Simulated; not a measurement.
# Single-point calculation of LaGa2Rh3

LaGa2Rh3 (P6/mmm, 6 atoms in the cell), computed with DFT, PBEsol, plane waves, PAW, no spin polarisation.

The structure derives from a Materials Project entry.

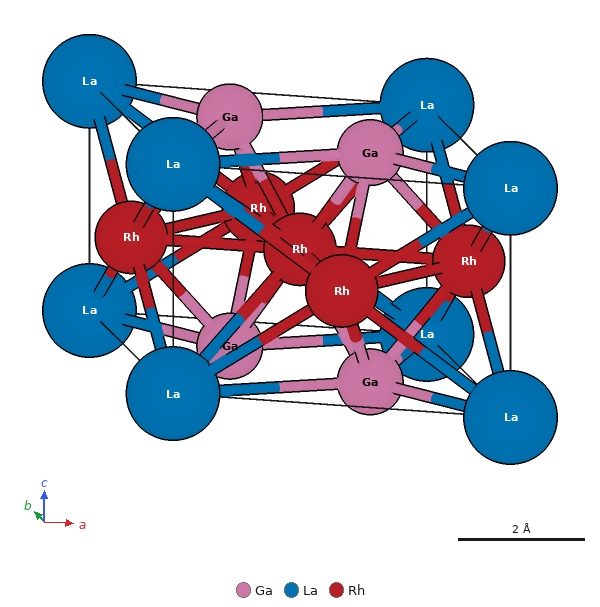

*The structure as given in the input (ball-and-stick view of the cell of the calculation, seen slightly off an axis). An atom can appear more than once, as a periodic image.*

## Results in brief

| quantity | value |
| --- | --- |
| outcome | converged |
| space group (tolerance 0.01 Å) | P6/mmm (191) |
| electrons treated | 88 |
| free energy | −32668.7315 eV |
| Fermi energy | 16.237 eV |
| gap on the k-point mesh | none (metallic) |
| pressure | 0.00 GPa |
| largest force (length of the vector) | under 0.001 eV/Å |
| hardware | 8 threads of Intel Xeon @ 2.60GHz (Ice Lake), 24 GiB of memory available, shared host |
| wall time | 2.5 s (CPU time 16 s) |
| peak memory | 0.76 GiB |

Settings chosen away from the usual ones: basis.ecutwfc set to 33.1 Ry (from 420); basis.xc_grid set to 3; scf.initial_density.chi_scale set to 0.1.

## Input
```yaml
crystal:
  lattice:
    - [5.6122876762, 0.0, 0.0]
    - [-2.8061438381, 4.8603837009, 0.0]
    - [0.0, 0.0, 3.773280873]
  atoms:
    - { symbol: Ga, position: [0.6666666667, 0.3333333333, 0.0] }
    - { symbol: Ga, position: [0.3333333333, 0.6666666667, 0.0] }
    - { symbol: La, position: [0.0, 0.0, 0.0] }
    - { symbol: Rh, position: [0.0, 0.5, 0.5] }
    - { symbol: Rh, position: [0.5, 0.5, 0.5] }
    - { symbol: Rh, position: [0.5, 0.0, 0.5] }
basis:
  ecutwfc: "33.1 Ry"
  xc_grid: 3
kpoints:
  mp_grid: { grid: [6, 6, 8] }
hamiltonian:
  xc: pbesol
scf:
  occupations: { method: gaussian, width: 0.05 }
  initial_density: { chi_scale: 0.1 }
output:
  forces: true
  eigenvalues: true
  stress: true
```

Command:
```bash
dft run input.yaml --threads 8 --pin off --max-ram 14336MiB --backend cpu --events-out ev --progress --plain --runs-dir out
```

## Log
```
Engine: dft, x86_64-unknown-linux-gnu
Pseudopotentials: kind: paw
Pseudopotential: Ga, paw, valence charge 13, recommended cutoff 420 eV (normal), Ga.paw
Pseudopotential: La, paw, valence charge 11, recommended cutoff 420 eV (normal), La.paw
Pseudopotential: Rh, paw, valence charge 17, recommended cutoff 420 eV (normal), Rh.paw
Functional definition: PBEsol
  exchange = pbesol_x
  correlation = pbesol_c
Crystal: 6 atoms, lattice volume = 102.927 Å³
Basis set: ecut = 450.3484423711014 eV, 2257 PW (Γ), exchange–correlation on 120×120×81 points (27 copies of the dense FFT grid, shifted against one another)
Bands: 53, of which v1, the nominal top of the filled ones, is band 44 counted from 1 (43 counted from 0)
Symmetry: 24 space group operations
Space group: P6/mmm (ITA 191), of the structure as read, at distance tolerance 4.7e-5 Å
k-points: 35 of 288
Non-local potential: Ga, projectors of the file, l = 0: 2, l = 1: 2, l = 2: 3, l = 3: 1
Non-local potential: La, projectors of the file, l = 0: 3, l = 1: 2, l = 2: 2, l = 3: 3
Non-local potential: Rh, projectors of the file, l = 0: 3, l = 1: 2, l = 2: 2, l = 3: 1
PAW form: soft (Blöchl's): semilocal exchange-correlation on the pseudo side does not see the compensation charge
PAW frozen core: Ga, regenerated for the run's functional, and the local potential with it (the file was generated under x = pbe(κ = 0.804, μ = 0.2195149727645171), c = pbe(β = 0.06672455060314922))
PAW frozen core: La, regenerated for the run's functional, and the local potential with it (the file was generated under x = pbe(κ = 0.804, μ = 0.2195149727645171), c = pbe(β = 0.06672455060314922))
PAW frozen core: Rh, regenerated for the run's functional, and the local potential with it (the file was generated under x = pbe(κ = 0.804, μ = 0.2195149727645171), c = pbe(β = 0.06672455060314922))
PAW one-centre angular grid: Ga, 590 points (default); XC on 64 Gauss nodes
PAW one-centre angular grid: La, 590 points (default); XC on 64 Gauss nodes
PAW one-centre angular grid: Rh, 590 points (default); XC on 64 Gauss nodes
Initial density: superposition of atomic densities (chi_scale 0.1, normalization cell, long waves kept (reshape's long-wave potential 0.00 eV rms))
Initial wavefunctions: pseudopotential atomic-orbital guess
Functional: x = pbesol(κ = 0.804, μ = 0.12345679012345678), c = pbesol(β = 0.046)
SCF iter   1: F=—  HF=-32683.964180 eV  |F-HF|=—  |Δ(HF+E_count)|=         —  Δρ=5.35e-1  dr2=5.94e2  ethr=3.10e-3  ⟨swp⟩=5.7  Hψ=5860  notcnv=0
preconditioner: auto → Kerker (q_TF=auto, 2.658 Å⁻¹)  [metal: Δε(μ)=0.006 eV  Ē_g=8.633 eV  σ=0.050 eV  W_gap=0.07  n_scr=32 (ndim 8)  ℏωp=28.8 eV  f_vac=0.000  D(μ)=28.74/eV (n_scr^D=632)]
SCF iter   2: F=—  HF=-32670.593180 eV  |F-HF|=—  |Δ(HF+E_count)|=    1.34e1  Δρ=1.69e-1  dr2=5.44e1  ethr=3.10e-3  ⟨swp⟩=3.3  Hψ=4371  notcnv=0  defer=39
SCF iter   3: F=—  HF=-32669.582116 eV  |F-HF|=—  |Δ(HF+E_count)|=    1.01e0  Δρ=8.30e-2  dr2=1.16e1  ethr=3.10e-3  ⟨swp⟩=2.3  Hψ=2915  notcnv=0  defer=40
SCF iter   4: F=—  HF=-32669.193994 eV  |F-HF|=—  |Δ(HF+E_count)|=   3.88e-1  Δρ=4.37e-2  dr2=3.33e0  ethr=3.10e-3  ⟨swp⟩=2.5  Hψ=2216  notcnv=0  defer=41
SCF iter   5: F=—  HF=-32669.009475 eV  |F-HF|=—  |Δ(HF+E_count)|=   1.85e-1  Δρ=2.95e-2  dr2=1.54e0  ethr=3.10e-3  ⟨swp⟩=2.5  Hψ=2267  notcnv=0  defer=42
SCF iter   6: F=—  HF=-32668.889255 eV  |F-HF|=—  |Δ(HF+E_count)|=   1.20e-1  Δρ=1.93e-2  dr2=6.40e-1  ethr=1.75e-3  ⟨swp⟩=3.3  Hψ=2579  notcnv=0  defer=46
SCF iter   7: F=—  HF=-32668.811110 eV  |F-HF|=—  |Δ(HF+E_count)|=   7.81e-2  Δρ=1.34e-2  dr2=3.16e-1  ethr=7.27e-4  ⟨swp⟩=3.8  Hψ=2538  notcnv=0  defer=63
SCF iter   8: F=—  HF=-32668.736853 eV  |F-HF|=—  |Δ(HF+E_count)|=   7.43e-2  Δρ=3.42e-3  dr2=2.06e-2  ethr=3.59e-4  ⟨swp⟩=5.1  Hψ=4401  notcnv=0  defer=110
SCF iter   9: F=—  HF=-32668.731703 eV  |F-HF|=—  |Δ(HF+E_count)|=   5.15e-3  Δρ=7.88e-4  dr2=6.27e-4  ethr=2.34e-5  ⟨swp⟩=4.0  Hψ=3491  notcnv=0  defer=114
SCF iter  10: F=—  HF=-32668.731662 eV  |F-HF|=—  |Δ(HF+E_count)|=   4.18e-5  Δρ=5.24e-4  dr2=4.27e-4  ethr=7.13e-7  ⟨swp⟩=2.0  Hψ=2048  notcnv=0  defer=114
SCF iter  11: F=—  HF=-32668.731533 eV  |F-HF|=—  |Δ(HF+E_count)|=   1.28e-4  Δρ=1.26e-4  dr2=2.42e-5  ethr=4.85e-7  ⟨swp⟩=2.0  Hψ=3030  notcnv=0  defer=114
SCF iter  12: F=—  HF=-32668.731526 eV  |F-HF|=—  |Δ(HF+E_count)|=   7.00e-6  Δρ=2.53e-5  dr2=9.40e-7  ethr=2.75e-8  ⟨swp⟩=2.1  Hψ=3169  notcnv=0  defer=114
SCF iter  13: F=—  HF=-32668.731526 eV  |F-HF|=—  |Δ(HF+E_count)|=   2.33e-7  Δρ=8.13e-6  dr2=1.21e-7  ethr=1.07e-9  ⟨swp⟩=2.0  Hψ=3105  notcnv=0  defer=114
SCF iter  14: F=-32668.731526 eV  HF=-32668.731526 eV  |F-HF|=6.84e-9  |Δ(HF+E_count)|=   3.32e-8  Δρ=2.04e-6  dr2=7.39e-9  ethr=1.14e-10  ⟨swp⟩=11.7  Hψ=8850  notcnv=0
SCF 1 converged in 14 iterations: F = -32668.731526 eV  dr2 = 7.39e-9
  greatest PAW one-centre occupation: 1.000 electrons in one spin orbital (limit 2), on the Rh atom at site 5 (counted from 0), in its partial waves of l = 0
```

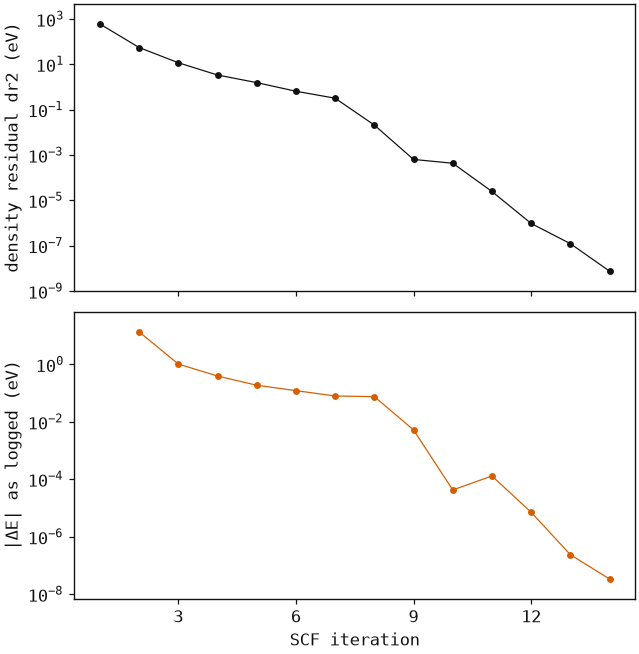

*Convergence of the self-consistent field: density residual dr2 and size of the energy change against the SCF iteration.*

The residual falls at every step.

```
SCF converged after 14 iterations
Free energy (F): -32668.731526 eV
Harris-Foulkes:  -32668.731526 eV  (|F-HF|=6.84e-9)
Internal energy: -32668.727270 eV  (E = F + TS)
E sigma→0 (E₀):  -32668.729398 eV
Entropy (-TS):   -0.004256 eV (-0.709 meV/atom)
Fermi energy:    16.237123 eV
--- Per-component energies (eV) ---
  E_band       = -418.211810
  E_kinetic    = 2154.658115
  E_local      = -10495.489442  (includes V_loc(G=0)·N_el)
  E_nonlocal   = 2020.771448
  E_hartree    = 4353.463015
  E_xc         = -942.030901
  E_vxc        = -1103.511467  (∫ρ·V_xc dr)
  E_paw        = -19799.073092  (= ΣΔE_a)
  E_vpaw       = -1701.574534  (= ΣTr[D̂ρ^β])
  E_aug_tail   = 0.002288  (compensation charges beyond the density's cutoff)
  E_ewald      = -9963.752764
  E_core_change = 2.724064  (= ΣΔE_core)
  E_smearing   = -0.004256  (= −TS)
  E_closure    = 0.000000  (closes the sum)
  Σ components = -32668.731526   (vs F -32668.731526, Δ=0.00e0)
--- Forces (eV/Å), atoms counted from 1 ---
  atom   1  Ga     0.00000000    -0.00000000     0.00000000
  atom   2  Ga     0.00000000     0.00000000     0.00000000
  atom   3  La     0.00000000    -0.00000000     0.00000000
  atom   4  Rh     0.00000000     0.00000000     0.00000000
  atom   5  Rh    -0.00000000     0.00000000     0.00000000
  atom   6  Rh    -0.00000000    -0.00000000     0.00000000
  max |Σ_I F_I| component: 3.68e-29 eV/Å
--- Stress (GPa, compression-positive) ---
       -0.006645      -0.000000       0.000000
       -0.000000      -0.006645       0.000000
        0.000000       0.000000       0.003438
  P = ⅓ Tr σ = -0.0033 GPa (-0.033 kbar)
--- Band table (eV; the first three rows and the last of 35) ---
  k-point 0: bands = ["-61.7087", "-61.6749", "-61.6749", "-29.9610", "-29.7435", "-29.7030", "-29.7030", "-29.6894", "-29.6894", "-29.4495", "-29.4495", "-29.3629", "-16.1102", "0.0549", "0.0549", "0.5164", "1.8028", "1.8356", "1.8356", "1.8419", "1.8419", "1.8910", "1.8910", "1.9310", "1.9631", "1.9631", "6.7620", "11.2848", "11.2848", "11.3685", "11.5352", "11.9508", "12.5298", "13.0876", "13.0876", "13.6336", "13.6336", "15.3379", "15.3379", "15.3565", "15.3565", "15.4360", "17.1030", "17.3158", "17.3158", "17.4046", "17.8421", "18.2969", "18.2969", "18.3268", "18.3268", "18.5550", "18.6062"]
  k-point 1: bands = ["-61.7086", "-61.6749", "-61.6749", "-29.9606", "-29.7453", "-29.7043", "-29.7043", "-29.6894", "-29.6894", "-29.4494", "-29.4494", "-29.3628", "-16.1011", "0.0632", "0.0632", "0.3980", "1.8184", "1.8433", "1.8433", "1.8453", "1.8453", "1.8824", "1.8824", "1.9310", "1.9620", "1.9620", "6.9543", "10.4880", "11.4879", "11.4879", "11.8486", "12.6090", "12.7127", "13.1216", "13.1216", "13.5212", "13.5212", "15.2478", "15.2478", "15.3742", "15.3742", "15.3763", "16.6971", "17.1040", "17.2169", "17.2169", "18.0477", "18.0477", "18.0709", "18.3962", "18.3962", "18.5911", "18.6338"]
  k-point 2: bands = ["-61.7085", "-61.6748", "-61.6748", "-29.9596", "-29.7496", "-29.7072", "-29.7072", "-29.6894", "-29.6894", "-29.4491", "-29.4491", "-29.3626", "-16.0790", "0.0834", "0.0834", "0.1263", "1.8399", "1.8399", "1.8558", "1.8688", "1.8688", "1.8691", "1.8691", "1.9308", "1.9591", "1.9591", "7.5093", "9.7731", "11.4861", "12.0395", "12.0395", "13.1172", "13.2464", "13.2464", "13.2621", "13.2621", "13.8712", "15.1202", "15.1202", "15.2403", "15.4171", "15.4171", "15.4930", "16.7986", "16.7986", "17.1066", "17.3301", "17.3301", "18.3076", "18.5556", "18.5556", "18.6622", "18.6622"]
  k-point 34: bands = ["-61.6915", "-61.6915", "-61.6746", "-29.8112", "-29.8112", "-29.7336", "-29.7336", "-29.7114", "-29.6519", "-29.4874", "-29.4199", "-29.4199", "-16.0478", "-0.2006", "0.1265", "0.1265", "1.8206", "1.8272", "1.8538", "1.8538", "1.8579", "1.8579", "1.9010", "1.9398", "1.9668", "1.9668", "9.3402", "9.3402", "11.7908", "11.7908", "12.2492", "13.3402", "13.3402", "13.3978", "13.4709", "13.4709", "14.0432", "14.6501", "14.6501", "14.9826", "15.1124", "15.1124", "15.2404", "15.2404", "15.5071", "16.2740", "17.5972", "18.4885", "18.4885", "18.4968", "18.5205", "18.7474", "18.7474"]
```

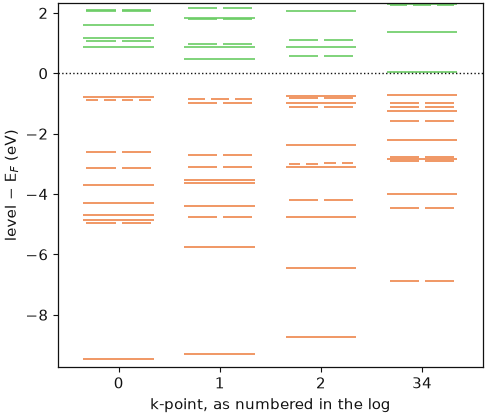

*Kohn–Sham levels near the Fermi level (dotted) at the few k-points that the log prints; levels within 0.02 eV of each other stand side by side.*

The system is metallic on the full mesh.
